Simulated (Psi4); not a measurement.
# NH3 (ammonia) at revPBE/def2-TZVPPD

Aim: the vertical singlet–triplet gap of NH3 (ammonia) at revPBE/def2-TZVPPD, from 2 runs. 

Program for the calculation: Psi4 1.11.

**The experiment to reproduce.**

NIST CCCBDB quotes, for the gas: dipole moment 1.47 D.

The results are compared with them further down.

## (1) The system as given

The species is NH3 (4 atoms), meant as a singlet with charge 0. As SMILES, `N`. The coordinates come from a PBE0-D4/def2-TZVP relaxation.

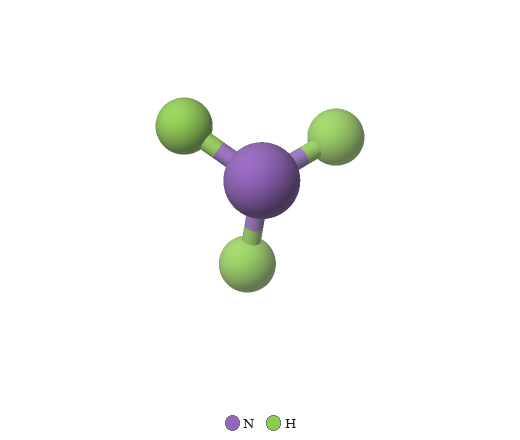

The structure, seen from a chosen angle (nitrogen purple, hydrogen green).

## (2) Energy and forces at revPBE/def2-TZVPPD

job.inp

```
memory 2200 mb

molecule system {
  0 1
  N     -0.069910     0.249470     0.110930
  H      0.490470    -0.301820     0.749180
  H     -0.887480    -0.301940    -0.118910
  H      0.466920     0.354280    -0.741200
  units angstrom
  symmetry c1
}

set {
  basis                def2-TZVPPD
  reference            rks
  puream               true
  e_convergence        1e-09
  d_convergence        1e-08
  scf_type             pk
  dft_radial_points    99
  dft_spherical_points 590
}

E = gradient('revpbe')
```

Launch:

```
$ psi4 -i job.inp -o job.out -n 1
```

job.out:

```text
[...]
  Running in c1 symmetry.
[...]
  Nuclear repulsion =   11.949539011427511
[...]
  Multiplicity = 1
[...]
  Nalpha       = 5
  Nbeta        = 5
[...]
    Number of basis functions: 88
[...]
   @RKS iter   1:   -56.24835484822319   -6.65526e-02   1.01538e-02 ADIIS/DIIS
[...]
   @RKS iter   9:   -56.56957418191067   -8.24230e-13   8.06105e-10 DIIS
[...]
    Orbital Energies [Eh]
    ---------------------
    Doubly Occupied:
       1A    -13.974035     2A     -0.778055     3A     -0.414312
       4A     -0.414308     5A     -0.223589
[...]
  @RKS Final Energy:   -56.56957418191067
   => Energetics <=
    Nuclear Repulsion Energy =             11.9495390114275111
    One-Electron Energy =                 -99.6522372154163349
    Two-Electron Energy =                  39.1438945640805400
    DFT Exchange-Correlation Energy =      -8.0107705420023851
    Empirical Dispersion Energy =           0.0000000000000000
    VV10 Nonlocal Energy =                  0.0000000000000000
    Total Energy =                        -56.5695741819106743
[...]
 Multipole Moments:
 ------------------------------------------------------------------------------------
     Multipole            Electronic (a.u.)      Nuclear  (a.u.)        Total (a.u.)
 ------------------------------------------------------------------------------------
 L = 1.  Multiply by 2.5417464519 to convert [e a0] to [Debye]
 Dipole X            :         -0.0746006            0.2156503            0.1410497
 Dipole Y            :          0.2661935           -0.7695439           -0.5033504
 Dipole Z            :          0.1183660           -0.3421840           -0.2238180
 Magnitude           :                                                    0.5686397
[...]
  -Total Gradient:
     Atom            X                  Y                   Z
    ------   -----------------  -----------------  -----------------
       1        0.002449439962    -0.008750773592    -0.003894132062
       2       -0.004031037702     0.004422265893    -0.004115579714
       3        0.005454792220     0.004425161920     0.001860351999
       4       -0.003873145006    -0.000096419947     0.006149369849
[...]
```

Run time: 23 s. Hardware: 1 thread of Intel Xeon at 2.50GHz (Skylake/Cascade Lake), shared host; peak memory 0.9 GiB.

## (3) The triplet: a single-point energy at U-revPBE/def2-TZVPPD

job.dat

```
memory 2.2 GB

molecule {
  0 3
  N     -0.069910     0.249470     0.110930
  H      0.490470    -0.301820     0.749180
  H     -0.887480    -0.301940    -0.118910
  H      0.466920     0.354280    -0.741200
  units angstrom
  symmetry c1
  no_reorient
  no_com
}

set {
  basis def2-TZVPPD
  reference uks
  puream true
  e_convergence 1e-09
  d_convergence 1e-08
  scf_type pk
  dft_radial_points 99
  dft_spherical_points 590
  maxiter 100
}

result, w = energy('revpbe', return_wfn=True)
oeprop(w, 'LOWDIN_CHARGES', 'MULLIKEN_CHARGES', 'WIBERG_LOWDIN_INDICES')
print_variables()
```

Launch:

```
$ psi4 -n 1 job.dat job.out
```

job.out, shortened:

```text
[...]
  Running in c1 symmetry.
[...]
  Nuclear repulsion =   11.949539011427511
[...]
  Multiplicity = 3
[...]
  Nalpha       = 6
  Nbeta        = 4
[...]
    Number of basis functions: 88
[...]
   @UKS iter   1:   -56.23496205788954   -5.31598e-02   5.71397e-03 ADIIS/DIIS
[...]
   @UKS iter  10:   -56.33952205158013   -5.08038e-12   4.25718e-09 DIIS
[...]
   @S^2 Observed:                2.001917378E+00
[...]
  @UKS Final Energy:   -56.33952205158013
   => Energetics <=
    Nuclear Repulsion Energy =             11.9495390114275111
    One-Electron Energy =                 -98.0132315267088359
    Two-Electron Energy =                  37.6015415440332674
    DFT Exchange-Correlation Energy =      -7.8773710803320718
    Empirical Dispersion Energy =           0.0000000000000000
    VV10 Nonlocal Energy =                  0.0000000000000000
    Total Energy =                        -56.3395220515801327
[...]
 Multipole Moments:
 ------------------------------------------------------------------------------------
     Multipole            Electronic (a.u.)      Nuclear  (a.u.)        Total (a.u.)
 ------------------------------------------------------------------------------------
 L = 1.  Multiply by 2.5417464519 to convert [e a0] to [Debye]
 Dipole X            :          0.7185648           -0.7926645           -0.0740997
 Dipole Y            :         -2.5641533            2.8285610            0.2644077
 Dipole Z            :         -1.1402005            1.2577639            0.1175634
 Magnitude           :                                                    0.2987028
[...]
  Mulliken Charges: (a.u.)
   Center  Symbol    Alpha    Beta     Spin     Total
       1     N     6.30370  2.87372  3.42998 -2.17742
       2     H    -0.10123  0.37543 -0.47665  0.72580
       3     H    -0.10124  0.37543 -0.47666  0.72581
       4     H    -0.10124  0.37543 -0.47666  0.72581
   Total alpha =  6.00000, Total beta =  4.00000, Total charge =  0.00000
  Lowdin Charges: (a.u.)
   Center  Symbol    Alpha    Beta     Spin     Total
       1     N     3.87237  2.61025  1.26213  0.51738
       2     H     0.70921  0.46325  0.24596 -0.17246
[...]
```

It took 25 s on 1 thread of Intel Xeon at 2.50GHz (Skylake/Cascade Lake), shared host; peak memory 0.9 GiB.

## (4) Results

At revPBE/def2-TZVPPD:

| quantity | value |
| --- | --- |
| singlet: total energy | -56.56957 Eh |
| singlet: dipole moment | 1.45 D |
| singlet: HOMO energy | -6.08 eV |
| singlet: LUMO energy | -0.36 eV |
| singlet: HOMO–LUMO gap | 5.73 eV |
| singlet: largest force on an atom | 0.508 eV/Å |
| triplet: total energy | -56.33952 Eh |
| triplet: dipole moment | 0.76 D |
| triplet: HOMO energy (highest over α and β) | -2.21 eV |
| triplet: ⟨S²⟩ | 2.002 |
| vertical energy of the triplet above the singlet | 6.260 eV |

At this shape the triplet lies 6.26 eV (604 kJ/mol) above the singlet. The largest force (singlet) is 0.51 eV/Å: the shape isn't a stationary point for this species at this level. At revPBE/def2-TZVPPD: Experiment gives 1.47 D for the dipole moment (NIST CCCBDB), so the computed value is 0.02 D (1.7 %) too low. Mulliken charges (triplet) run from -2.18 on N1 to +0.73 on H3; in a basis this large or diffuse they mean little.
